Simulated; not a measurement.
**Geometry relaxation of MnCuO$_{2}$ (part 1 of 2)**

The run: geometry relaxation of MnCuO$_{2}$ (4 atoms in the cell). Method and program: DFT PBE, scalar-relativistic, plane waves, PAW, spin-polarised.

The structure derives from a Materials Project entry. Figures and captions count atoms from 1; the log counts them from 0 in places.

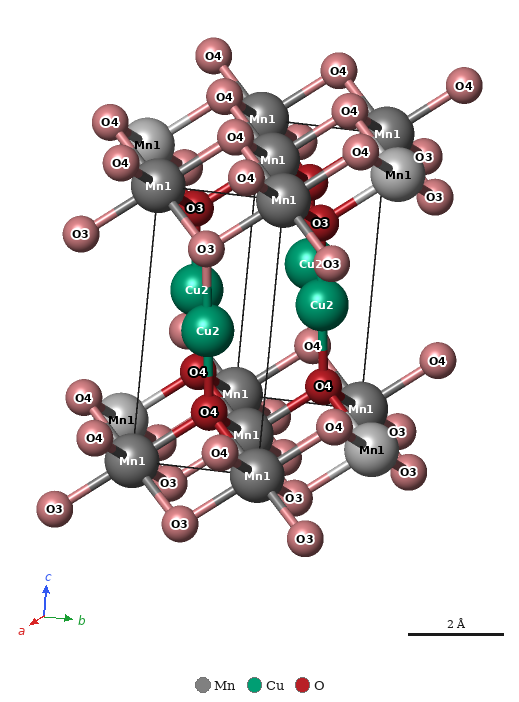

The starting structure (ball-and-stick view of the cell 2 times as large as that of the calculation, set on its symmetry axes, seen slightly off an axis; neighbours outside the cell are drawn fainter; atoms are numbered from 1 in the order of the input).

**The input**
```yaml
crystal:
  lattice:
    - [2.7876207775, -1.44638316, 0.0]
    - [2.7876207775, 1.44638316, 0.0]
    - [-1.4182248592, 0.0, 5.7007968161]
  atoms:
    - { symbol: Mn, position: [0.0, 0.0, 0.0], spin: 5.0 }
    - { symbol: Cu, position: [0.5, 0.5, 0.5], spin: 1.0 }
    - { symbol: O, position: [0.59503922, 0.59503922, 0.82002781] }
    - { symbol: O, position: [0.40496078, 0.40496078, 0.17997219] }
basis:
  ecutwfc: 420
  ecutrho_ratio: 4
kpoints:
  mp_grid: { grid: [14, 14, 6] }
hamiltonian:
  xc: pbe
scf:
  occupations: { method: gaussian, width: 0.05 }
output:
  forces: true
  stress: true
  eigenvalues: true
  populations: true
magnetization:
  spin_polarized: true
relax:
  f_tol: 0.01
  max_steps: 60
  cell: { stress_tol: 0.04 }
```

Run as:
```bash
dft run input.yaml --threads 4 --pin off --max-ram 10240MiB --backend cpu --events-out ev --progress --plain --runs-dir out
```

**What the program printed**
```
Engine: dft, aarch64-unknown-linux-gnu
Pseudopotentials: kind: paw
Pseudopotential: Mn, paw, valence charge 15, recommended cutoff 420 eV (normal), Mn.paw
Pseudopotential: Cu, paw, valence charge 19, recommended cutoff 420 eV (normal), Cu.paw
Pseudopotential: O, paw, valence charge 6, recommended cutoff 420 eV (normal), O.paw
Functional definition: PBE
  parameter kappa = 0.804
  parameter beta = 0.06672455060314922
  exchange = pbe_x(kappa = kappa, mu = beta*pi^2/3)
  correlation = pbe_c(beta = beta)
Crystal: 4 atoms, lattice volume = 45.971 Å³
Basis set: ecut = 420 eV, 899 PW (Γ), exchange–correlation on 48×48×80 points (8 copies of the dense FFT grid, shifted against one another)
Bands: 32, of which v1, the nominal top of the filled ones, is band 23 counted from 1 (22 counted from 0)
Symmetry: 4 space group operations
Space group: C2/m (ITA 12), of the structure as read, at distance tolerance 3.6e-5 Å
Magnetic group: BNS 12.58 (UNI 65), of the structure as read, at distance tolerance 3.6e-5 Å
k-points: 324 of 1176
Non-local potential: Mn, projectors of the file, l = 0: 3, l = 1: 2, l = 2: 3, l = 3: 1
Non-local potential: Cu, projectors of the file, l = 0: 3, l = 1: 2, l = 2: 3, l = 3: 1
Non-local potential: O, projectors of the file, l = 0: 2, l = 1: 2, l = 2: 1
PAW form: soft (Blöchl's): semilocal exchange-correlation on the pseudo side does not see the compensation charge
PAW one-centre angular grid: Mn, 590 points (default); XC on 64 Gauss nodes
PAW one-centre angular grid: Cu, 590 points (default); XC on 64 Gauss nodes
PAW one-centre angular grid: O, 110 points (default); XC on 64 Gauss nodes
Initial density: superposition of atomic densities (chi_scale 0.1, normalization cell, long waves kept (reshape's long-wave potential 0.20 eV rms))
Starting moments: Σ|m| = 6 μB on 2 of 4 sites
Initial wavefunctions: pseudopotential atomic-orbital guess
Functional: x = pbe(κ = 0.804, μ = 0.2195149727645171), c = pbe(β = 0.06672455060314922)
SCF iter   1: F=—  HF=-11657.620218 eV  |F-HF|=—  |Δ(HF+E_count)|=         —  Δρ=6.54e-2 (↑5.43e-2 ↓6.54e-2)  dr2=3.30e0  dr2_m=5.13e-1  M=4.000 μB ∫|m|=4.575 μB  β_m=0.30  ethr=3.10e-3  ⟨swp⟩=5.3  Hψ=73233  notcnv=0  defer=198
Mixer restart at iter 1: flushing history
preconditioner: auto → Kerker (q_TF=auto, 2.729 Å⁻¹)  [metal: Δε(μ)=0.001 eV  Ē_g=12.440 eV  σ=0.050 eV  W_gap=0.01  n_scr=16 (ndim 8)  ℏωp=30.0 eV  f_vac=0.000  D(μ)=0.79/eV (n_scr^D=2)]
spin=Collinear: Kerker preconditioning applied to the charge; magnetization (m = ρ↑ − ρ↓) channel mixes plain (no charge-response kernel on spin).
SCF iter   2: F=—  HF=-11658.050455 eV  |F-HF|=—  |Δ(HF+E_count)|=   4.30e-1  Δρ=4.45e-2 (↑3.24e-2 ↓4.45e-2)  dr2=8.99e-1  dr2_m=3.65e-1  M=4.000 μB ∫|m|=4.424 μB  β_m=0.48  ethr=3.10e-3  ⟨swp⟩=2.7  Hψ=33805  notcnv=0  defer=2189
SCF iter   3: F=—  HF=-11658.586878 eV  |F-HF|=—  |Δ(HF+E_count)|=   5.36e-1  Δρ=2.39e-2 (↑1.81e-2 ↓2.39e-2)  dr2=3.05e-1  dr2_m=1.00e-1  M=4.000 μB ∫|m|=4.225 μB  β_m=0.63  ethr=1.95e-3  ⟨swp⟩=2.4  Hψ=33306  notcnv=0  defer=2208
SCF iter   4: F=—  HF=-11658.761315 eV  |F-HF|=—  |Δ(HF+E_count)|=   1.74e-1  Δρ=2.37e-2 (↑2.37e-2 ↓1.45e-2)  dr2=3.25e-1  dr2_m=2.86e-2  M=4.000 μB ∫|m|=4.081 μB  β_m=0.53  ethr=6.62e-4  ⟨swp⟩=2.3  Hψ=43684  notcnv=0  defer=2215
SCF iter   5: F=—  HF=-11658.684383 eV  |F-HF|=—  |Δ(HF+E_count)|=   7.69e-2  Δρ=7.16e-3 (↑7.16e-3 ↓5.53e-3)  dr2=1.34e-2  dr2_m=1.23e-2  M=4.000 μB ∫|m|=4.049 μB  β_m=0.74  ethr=6.62e-4  ⟨swp⟩=2.1  Hψ=34436  notcnv=0  defer=2233
SCF iter   6: F=—  HF=-11658.695431 eV  |F-HF|=—  |Δ(HF+E_count)|=         —  Δρ=2.56e-3 (↑2.56e-3 ↓1.75e-3)  dr2=5.83e-3  dr2_m=1.99e-4  M=4.000 μB ∫|m|=4.034 μB  β_m=0.74  ethr=2.92e-5  ⟨swp⟩=2.2  Hψ=37895  notcnv=0  defer=2247
Mixer restart at iter 6: flushing history
SCF iter   7: F=—  HF=-11658.697425 eV  |F-HF|=—  |Δ(HF+E_count)|=   1.99e-3  Δρ=3.38e-3 (↑3.19e-3 ↓3.38e-3)  dr2=1.13e-2  dr2_m=3.36e-5  M=4.000 μB ∫|m|=4.033 μB  β_m=0.45  ethr=1.27e-5  ⟨swp⟩=2.0  Hψ=39100  notcnv=0  defer=2247  recentre
SCF iter   8: F=—  HF=-11658.695064 eV  |F-HF|=—  |Δ(HF+E_count)|=   2.36e-3  Δρ=1.04e-3 (↑1.04e-3 ↓6.85e-4)  dr2=1.04e-3  dr2_m=5.28e-5  M=4.000 μB ∫|m|=4.033 μB  β_m=0.59  ethr=1.27e-5  ⟨swp⟩=2.0  Hψ=40339  notcnv=0  defer=2246
SCF iter   9: F=—  HF=-11658.695214 eV  |F-HF|=—  |Δ(HF+E_count)|=   1.50e-4  Δρ=4.10e-4 (↑3.16e-4 ↓4.10e-4)  dr2=1.79e-4  dr2_m=3.89e-6  M=4.000 μB ∫|m|=4.032 μB  β_m=0.71  ethr=2.27e-6  ⟨swp⟩=2.1  Hψ=26990  notcnv=0  defer=2246
SCF iter  10: F=—  HF=-11658.695262 eV  |F-HF|=—  |Δ(HF+E_count)|=   4.82e-5  Δρ=2.18e-4 (↑2.18e-4 ↓2.11e-4)  dr2=7.42e-5  dr2_m=5.55e-7  M=4.000 μB ∫|m|=4.032 μB  β_m=0.69  ethr=3.88e-7  ⟨swp⟩=2.3  Hψ=32309  notcnv=0  defer=2246
SCF iter  11: F=—  HF=-11658.695072 eV  |F-HF|=—  |Δ(HF+E_count)|=   1.91e-4  Δρ=6.27e-5 (↑5.47e-5 ↓6.27e-5)  dr2=3.68e-6  dr2_m=7.68e-8  M=4.000 μB ∫|m|=4.032 μB  β_m=0.84  ethr=1.61e-7  ⟨swp⟩=2.1  Hψ=28929  notcnv=0  defer=2246
SCF iter  12: F=—  HF=-11658.695075 eV  |F-HF|=—  |Δ(HF+E_count)|=   3.78e-6  Δρ=3.10e-5 (↑3.10e-5 ↓2.97e-5)  dr2=1.07e-6  dr2_m=2.98e-8  M=4.000 μB ∫|m|=4.032 μB  β_m=0.92  ethr=8.00e-9  ⟨swp⟩=2.0  Hψ=28569  notcnv=0  defer=2246
SCF iter  13: F=—  HF=-11658.695076 eV  |F-HF|=—  |Δ(HF+E_count)|=   2.75e-7  Δρ=1.05e-5 (↑1.05e-5 ↓8.02e-6)  dr2=7.30e-8  dr2_m=1.61e-8  M=4.000 μB ∫|m|=4.032 μB  β_m=0.96  ethr=2.33e-9  ⟨swp⟩=2.2  Hψ=32291  notcnv=0  defer=2246
SCF iter  14: F=-11658.695076 eV  HF=-11658.695076 eV  |F-HF|=1.37e-8  |Δ(HF+E_count)|=   2.39e-8  Δρ=5.05e-6 (↑5.05e-6 ↓3.40e-6)  dr2=2.38e-8  dr2_m=4.34e-10  M=4.000 μB ∫|m|=4.032 μB  ethr=1.59e-10  ⟨swp⟩=7.0  Hψ=87329  notcnv=0
SCF 1 converged in 14 iterations: F = -11658.695076 eV  dr2 = 2.38e-8
  greatest PAW one-centre occupation: 1.002 electrons in one spin orbital (limit 2), on the Mn atom at site 0 (counted from 0), in its partial waves of l = 1
relax step   1: F+E_penalty+E_count = -11658.69507578 eV  Δ(F+E_penalty+E_count) = +0.000e0 eV  max|allowed force component| = 5.666e-2 eV/Å  Δτ_max = 0.0000 Å  P = +4.034 GPa  Ω = 45.971 Å³  (14 SCF iters, dr2 threshold 1.00e-7 eV, accepted)
Crystal: 4 atoms, lattice volume = 46.847 Å³
Basis set: ecut = 420 eV, 919 PW (Γ), exchange–correlation on 48×48×80 points (8 copies of the dense FFT grid, shifted against one another)
Initial density: handed on by an earlier stage of this run
Starting moments: Σ|m| = 6 μB on 2 of 4 sites; this step starts from the density that it was given
Initial wavefunctions: those handed on with the density
iter 1 solved again at ethr=8.67e-6 eV; its pass at ethr=3.10e-3 eV (dr2=3.99e-3 eV) is discarded
SCF iter   1: F=—  HF=-11658.705562 eV  |F-HF|=—  |Δ(HF+E_count)|=         —  Δρ=2.70e-3 (↑2.70e-3 ↓1.78e-3)  dr2=4.06e-3  dr2_m=7.81e-4  M=4.000 μB ∫|m|=4.036 μB  β_m=0.65  ethr=8.67e-6  ⟨swp⟩=2.0  Hψ=96373  notcnv=0
preconditioner: auto → Kerker (q_TF=auto, 2.453 Å⁻¹)  [metal: Δε(μ)=0.037 eV  Ē_g=12.155 eV  σ=0.050 eV  W_gap=0.37  n_scr=12 (ndim 8)  ℏωp=29.7 eV  f_vac=0.028  D(μ)=0.10/eV (n_scr^D=0)]
spin=Collinear: Kerker preconditioning applied to the charge; magnetization (m = ρ↑ − ρ↓) channel mixes plain (no charge-response kernel on spin).
SCF iter   2: F=—  HF=-11658.706578 eV  |F-HF|=—  |Δ(HF+E_count)|=   1.02e-3  Δρ=2.19e-3 (↑1.96e-3 ↓2.19e-3)  dr2=4.44e-3  dr2_m=1.13e-4  M=4.000 μB ∫|m|=4.037 μB  β_m=0.34  ethr=8.67e-6  ⟨swp⟩=2.0  Hψ=40074  notcnv=0
SCF iter   3: F=—  HF=-11658.705584 eV  |F-HF|=—  |Δ(HF+E_count)|=   9.94e-4  Δρ=8.21e-4 (↑8.21e-4 ↓7.37e-4)  dr2=3.11e-4  dr2_m=1.62e-4  M=4.000 μB ∫|m|=4.037 μB  β_m=0.41  ethr=8.67e-6  ⟨swp⟩=2.0  Hψ=28605  notcnv=0
SCF iter   4: F=—  HF=-11658.706175 eV  |F-HF|=—  |Δ(HF+E_count)|=   5.90e-4  Δρ=4.75e-4 (↑2.42e-4 ↓4.75e-4)  dr2=1.47e-4  dr2_m=3.81e-5  M=4.000 μB ∫|m|=4.037 μB  β_m=0.66  ethr=6.77e-7  ⟨swp⟩=2.4  Hψ=30243  notcnv=0
SCF iter   5: F=—  HF=-11658.706568 eV  |F-HF|=—  |Δ(HF+E_count)|=   3.93e-4  Δρ=3.10e-4 (↑1.04e-4 ↓3.10e-4)  dr2=1.35e-4  dr2_m=7.88e-6  M=4.000 μB ∫|m|=4.038 μB  β_m=0.83  ethr=3.20e-7  ⟨swp⟩=2.1  Hψ=30304  notcnv=0
SCF iter   6: F=—  HF=-11658.706594 eV  |F-HF|=—  |Δ(HF+E_count)|=   2.60e-5  Δρ=1.71e-4 (↑1.71e-4 ↓1.43e-4)  dr2=3.99e-5  dr2_m=3.12e-7  M=4.000 μB ∫|m|=4.039 μB  β_m=0.92  ethr=2.95e-7  ⟨swp⟩=2.0  Hψ=33513  notcnv=0
SCF iter   7: F=—  HF=-11658.706618 eV  |F-HF|=—  |Δ(HF+E_count)|=   2.48e-5  Δρ=4.77e-5 (↑4.77e-5 ↓3.51e-5)  dr2=4.02e-6  dr2_m=1.50e-7  M=4.000 μB ∫|m|=4.039 μB  β_m=0.82  ethr=8.67e-8  ⟨swp⟩=2.1  Hψ=33190  notcnv=0
SCF iter   8: F=—  HF=-11658.706618 eV  |F-HF|=—  |Δ(HF+E_count)|=   7.01e-8  Δρ=2.02e-5 (↑2.02e-5 ↓1.79e-5)  dr2=6.45e-7  dr2_m=4.32e-9  M=4.000 μB ∫|m|=4.039 μB  β_m=0.91  ethr=8.73e-9  ⟨swp⟩=2.2  Hψ=26001  notcnv=0
SCF iter   9: F=-11658.706618 eV  HF=-11658.706618 eV  |F-HF|=1.95e-7  |Δ(HF+E_count)|=   4.08e-9  Δρ=1.10e-5 (↑1.10e-5 ↓1.03e-5)  dr2=1.55e-7  dr2_m=1.73e-9  M=4.000 μB ∫|m|=4.039 μB  ethr=8.70e-10  ⟨swp⟩=3.2  Hψ=68700  notcnv=0
the search or the solves at the SCF's close seem to have found levels that the self-consistency loop had missed (the run counts 2). By its estimate they hold under 1e-12 electrons; where the run keeps them, the occupations were computed again with them
SCF 2 converged in 9 iterations: F = -11658.706618 eV  dr2 = 1.55e-7
[... from here on the iterations of each SCF are left out, up to the last one ...]
relax step   2: F+E_penalty+E_count = -11658.70661825 eV  Δ(F+E_penalty+E_count) = -1.154e-2 eV  max|allowed force component| = 3.824e-2 eV/Å  Δτ_max = 0.0061 Å  P = +1.566 GPa  Ω = 46.847 Å³  energy of the carried Pulay correction = -3.063e-3 eV  (9 SCF iters, dr2 threshold 4.00e-7 eV, accepted)
Crystal: 4 atoms, lattice volume = 47.449 Å³
Basis set: ecut = 420 eV, 923 PW (Γ), exchange–correlation on 48×48×80 points (8 copies of the dense FFT grid, shifted against one another)
preconditioner: auto → Kerker (q_TF=auto, 2.448 Å⁻¹)  [metal: Δε(μ)=0.062 eV  Ē_g=12.063 eV  σ=0.050 eV  W_gap=0.46  n_scr=12 (ndim 8)  ℏωp=29.5 eV  f_vac=0.031  D(μ)=0.05/eV (n_scr^D=0)]
spin=Collinear: Kerker preconditioning applied to the charge; magnetization (m = ρ↑ − ρ↓) channel mixes plain (no charge-response kernel on spin).
SCF 3 converged in 9 iterations: F = -11658.708498 eV  dr2 = 1.11e-7
relax step   3: F+E_penalty+E_count = -11658.70849812 eV  Δ(F+E_penalty+E_count) = -1.880e-3 eV  max|allowed force component| = 3.757e-2 eV/Å  Δτ_max = 0.0038 Å  P = -0.026 GPa  Ω = 47.449 Å³  energy of the carried Pulay correction = -5.133e-3 eV  (9 SCF iters, dr2 threshold 4.00e-7 eV, accepted)
Crystal: 4 atoms, lattice volume = 47.529 Å³
Basis set: ecut = 420 eV, 927 PW (Γ), exchange–correlation on 48×48×80 points (8 copies of the dense FFT grid, shifted against one another)
preconditioner: auto → none  [insulator: Δε(μ)=0.111 eV  Ē_g=12.061 eV  σ=0.050 eV  W_gap=0.86  n_scr=16 (ndim 8)  ℏωp=29.5 eV  f_vac=0.031  D(μ)=0.01/eV (n_scr^D=0)  ε∞_Penn≈7.0]
the search or the solves at the SCF's close seem to have found levels that the self-consistency loop had missed (the run counts 1). By its estimate they hold under 1e-12 electrons; where the run keeps them, the occupations were computed again with them
SCF 4 converged in 8 iterations: F = -11658.708115 eV  dr2 = 1.79e-8
relax step   4: F+E_penalty+E_count = -11658.70811547 eV  Δ(F+E_penalty+E_count) = +3.827e-4 eV  max|allowed force component| = 7.159e-2 eV/Å  Δτ_max = 0.0153 Å  P = +0.231 GPa  Ω = 47.529 Å³  energy of the carried Pulay correction = -5.405e-3 eV  (8 SCF iters, dr2 threshold 4.00e-7 eV, rejected (line search))
Crystal: 4 atoms, lattice volume = 47.491 Å³
preconditioner: auto → none  [insulator: Δε(μ)=0.064 eV  Ē_g=12.050 eV  σ=0.050 eV  W_gap=0.60  n_scr=16 (ndim 8)  ℏωp=29.5 eV  f_vac=0.030  D(μ)=0.03/eV (n_scr^D=0)  ε∞_Penn≈7.0]
SCF 5 converged in 12 iterations: F = -11658.708862 eV  dr2 = 7.97e-12
relax step   5: F+E_penalty+E_count = -11658.70886161 eV  Δ(F+E_penalty+E_count) = -3.635e-4 eV  max|allowed force component| = 1.202e-2 eV/Å  Δτ_max = 0.0047 Å  P = +0.016 GPa  Ω = 47.491 Å³  energy of the carried Pulay correction = -5.275e-3 eV  (12 SCF iters, accepted)
Crystal: 4 atoms, lattice volume = 47.546 Å³
preconditioner: auto → none  [insulator: Δε(μ)=0.093 eV  Ē_g=12.051 eV  σ=0.050 eV  W_gap=0.79  n_scr=16 (ndim 8)  ℏωp=29.5 eV  f_vac=0.031  D(μ)=0.02/eV (n_scr^D=0)  ε∞_Penn≈7.0]
SCF 6 converged in 8 iterations: F = -11658.708807 eV  dr2 = 3.85e-9
relax step   6: F+E_penalty+E_count = -11658.70880731 eV  Δ(F+E_penalty+E_count) = +5.430e-5 eV  max|allowed force component| = 3.620e-3 eV/Å  Δτ_max = 0.0027 Å  P = -0.005 GPa  Ω = 47.546 Å³  energy of the carried Pulay correction = -5.463e-3 eV  (8 SCF iters, dr2 threshold 1.24e-7 eV, accepted)
Initial wavefunctions: pseudopotential atomic-orbital guess (no wavefunctions were taken with the density)
preconditioner: auto → none  [insulator: Δε(μ)=0.093 eV  Ē_g=12.049 eV  σ=0.050 eV  W_gap=0.79  n_scr=16 (ndim 8)  ℏωp=29.5 eV  f_vac=0.031  D(μ)=0.02/eV (n_scr^D=0)  ε∞_Penn≈7.0]
SCF 7 converged in 10 iterations: F = -11658.715737 eV  dr2 = 4.28e-13
relax step   7: F+E_penalty+E_count = -11658.71573662 eV  Δ(F+E_penalty+E_count) = -6.929e-3 eV  max|allowed force component| = 3.437e-3 eV/Å  Δτ_max = 0.0000 Å  P = +0.230 GPa  Ω = 47.546 Å³  stress off target by 3.98e-1 GPa  SCF on the basis re-selected at this cell (its energy is not comparable with the rows above)  (10 SCF iters)
basis re-selected at this cell: Δ(F+E_penalty+E_count) = -6.929e-3 eV, ΔP = +0.235 GPa vs the last step (what re-selecting the basis moved, of the pressure what is left beyond the Pulay correction that the steps carried, after the strain that the cell walked since its last selection, with what the two solves' SCF thresholds leave and, on support functions, any second-order correction that the steps lacked; it is no measure of the basis error at this ecutwfc). This SCF's stress stands 3.98e-1 GPa from its target on what of the cell is left free (relax.cell.stress_tol is 4.00e-2 GPa) and its largest allowed force component is 3.44e-3 eV/Å (relax.f_tol is 1.00e-2 eV/Å): not within both, so this SCF does not close the relaxation
Crystal: 4 atoms, lattice volume = 47.690 Å³
Basis set: ecut = 420 eV, 931 PW (Γ), exchange–correlation on 48×48×80 points (8 copies of the dense FFT grid, shifted against one another)
preconditioner: auto → none  [insulator: Δε(μ)=0.112 eV  Ē_g=12.032 eV  σ=0.050 eV  W_gap=0.87  n_scr=16 (ndim 8)  ℏωp=29.5 eV  f_vac=0.032  D(μ)=0.01/eV (n_scr^D=0)  ε∞_Penn≈7.0]
SCF 8 converged in 7 iterations: F = -11658.715436 eV  dr2 = 1.66e-8
relax step   8: F+E_penalty+E_count = -11658.71543583 eV  Δ(F+E_penalty+E_count) = +3.008e-4 eV  max|allowed force component| = 6.905e-3 eV/Å  Δτ_max = 0.0008 Å  P = +0.026 GPa  Ω = 47.690 Å³  energy of the carried Pulay correction = -5.213e-4 eV  (7 SCF iters, dr2 threshold 3.96e-7 eV, accepted)
Crystal: 4 atoms, lattice volume = 47.716 Å³
Basis set: ecut = 420 eV, 933 PW (Γ), exchange–correlation on 48×48×80 points (8 copies of the dense FFT grid, shifted against one another)
preconditioner: auto → none  [insulator: Δε(μ)=0.116 eV  Ē_g=12.027 eV  σ=0.050 eV  W_gap=0.88  n_scr=16 (ndim 8)  ℏωp=29.4 eV  f_vac=0.032  D(μ)=0.01/eV (n_scr^D=0)  ε∞_Penn≈7.0]
SCF 9 converged in 8 iterations: F = -11658.715349 eV  dr2 = 1.03e-10
relax step   9: F+E_penalty+E_count = -11658.71534930 eV  Δ(F+E_penalty+E_count) = +8.653e-5 eV  max|allowed force component| = 2.528e-3 eV/Å  Δτ_max = 0.0003 Å  P = -0.007 GPa  Ω = 47.716 Å³  energy of the carried Pulay correction = -6.184e-4 eV  (8 SCF iters, dr2 threshold 1.00e-8 eV, accepted)
preconditioner: auto → none  [insulator: Δε(μ)=0.116 eV  Ē_g=12.027 eV  σ=0.050 eV  W_gap=0.89  n_scr=16 (ndim 8)  ℏωp=29.4 eV  f_vac=0.032  D(μ)=0.01/eV (n_scr^D=0)  ε∞_Penn≈7.0]
SCF 10 converged in 7 iterations: F = -11658.715977 eV  dr2 = 1.01e-11
relax step  10: F+E_penalty+E_count = -11658.71597674 eV  Δ(F+E_penalty+E_count) = -6.274e-4 eV  max|allowed force component| = 2.474e-3 eV/Å  Δτ_max = 0.0000 Å  P = +0.003 GPa  Ω = 47.716 Å³  stress off target by 4.08e-2 GPa  SCF on the basis re-selected at this cell (its energy is not comparable with the rows above)  (7 SCF iters)
basis re-selected at this cell: Δ(F+E_penalty+E_count) = -6.274e-4 eV, ΔP = +0.010 GPa vs the last step (what re-selecting the basis moved, of the pressure what is left beyond the Pulay correction that the steps carried, after the strain that the cell walked since its last selection, with what the two solves' SCF thresholds leave and, on support functions, any second-order correction that the steps lacked; it is no measure of the basis error at this ecutwfc). This SCF's stress stands 4.08e-2 GPa from its target on what of the cell is left free (relax.cell.stress_tol is 4.00e-2 GPa) and its largest allowed force component is 2.47e-3 eV/Å (relax.f_tol is 1.00e-2 eV/Å): not within both, so this SCF does not close the relaxation
Crystal: 4 atoms, lattice volume = 47.724 Å³
preconditioner: auto → none  [insulator: Δε(μ)=0.120 eV  Ē_g=12.026 eV  σ=0.050 eV  W_gap=0.90  n_scr=16 (ndim 8)  ℏωp=29.4 eV  f_vac=0.032  D(μ)=0.01/eV (n_scr^D=0)  ε∞_Penn≈7.0]
SCF 11 converged in 7 iterations: F = -11658.715949 eV  dr2 = 2.51e-9
relax step  11: F+E_penalty+E_count = -11658.71594855 eV  Δ(F+E_penalty+E_count) = +2.819e-5 eV  max|allowed force component| = 1.383e-3 eV/Å  Δτ_max = 0.0005 Å  P = +0.016 GPa  Ω = 47.724 Å³  energy of the carried Pulay correction = -3.383e-5 eV  (7 SCF iters, dr2 threshold 4.16e-9 eV, accepted)
iter 1 solved again at ethr=6.84e-8 eV; its pass at ethr=3.10e-3 eV (dr2=3.15e-5 eV) is discarded
SCF iter   1: F=—  HF=-11658.715935 eV  |F-HF|=—  |Δ(HF+E_count)|=         —  Δρ=4.89e-5 (↑4.89e-5 ↓4.65e-5)  dr2=9.11e-8  dr2_m=1.03e-9  M=4.000 μB ∫|m|=4.044 μB  β_m=0.65  ethr=6.84e-8  ⟨swp⟩=3.0  Hψ=135931  notcnv=0
SCF iter   2: F=—  HF=-11658.715982 eV  |F-HF|=—  |Δ(HF+E_count)|=   4.72e-5  Δρ=1.72e-5 (↑1.72e-5 ↓1.63e-5)  dr2=1.47e-8  dr2_m=1.24e-10  M=4.000 μB ∫|m|=4.044 μB  β_m=0.64  ethr=1.98e-10  ⟨swp⟩=2.1  Hψ=31179  notcnv=0
SCF iter   3: F=—  HF=-11658.715988 eV  |F-HF|=—  |Δ(HF+E_count)|=   6.37e-6  Δρ=7.22e-6 (↑7.22e-6 ↓6.55e-6)  dr2=6.51e-8  dr2_m=3.28e-10  M=4.000 μB ∫|m|=4.044 μB  β_m=0.41  ethr=3.19e-11  ⟨swp⟩=2.0  Hψ=34694  notcnv=0  recentre
SCF iter   4: F=—  HF=-11658.715988 eV  |F-HF|=—  |Δ(HF+E_count)|=   3.64e-8  Δρ=3.57e-7 (↑3.51e-7 ↓3.57e-7)  dr2=6.92e-11  dr2_m=1.73e-11  M=4.000 μB ∫|m|=4.044 μB  β_m=0.40  ethr=3.19e-11  ⟨swp⟩=2.0  Hψ=34338  notcnv=0
SCF iter   5: F=—  HF=-11658.715988 eV  |F-HF|=—  |Δ(HF+E_count)|=   1.12e-8  Δρ=1.92e-7 (↑1.42e-7 ↓1.92e-7)  dr2=1.23e-11  dr2_m=7.70e-12  M=4.000 μB ∫|m|=4.044 μB  β_m=0.66  ethr=1.00e-12  ⟨swp⟩=1.2  Hψ=21061  notcnv=0
SCF iter   6: F=-11658.715988 eV  HF=-11658.715988 eV  |F-HF|=9.09e-12  |Δ(HF+E_count)|=  8.37e-11  Δρ=1.25e-7 (↑6.37e-8 ↓1.25e-7)  dr2=1.41e-11  dr2_m=1.58e-12  M=4.000 μB ∫|m|=4.044 μB  ethr=1.00e-12  ⟨swp⟩=3.8  Hψ=81503  notcnv=0
SCF 12 converged in 6 iterations: F = -11658.715988 eV  dr2 = 1.41e-11
relax step  12: F+E_penalty+E_count = -11658.71598813 eV  Δ(F+E_penalty+E_count) = -3.957e-5 eV  max|allowed force component| = 1.361e-3 eV/Å  Δτ_max = 0.0000 Å  P = +0.016 GPa  Ω = 47.724 Å³  stress off target by 2.90e-2 GPa  SCF on the basis re-selected at this cell (its energy is not comparable with the rows above)  (6 SCF iters)
```

Cost: the PBE cell relaxation behind this (4 atoms in its input) took 3.1 min (wall time) on 4 threads of Arm Neoverse V2, with a peak memory of 0.95 GiB. The host was shared, and the program was a development build.
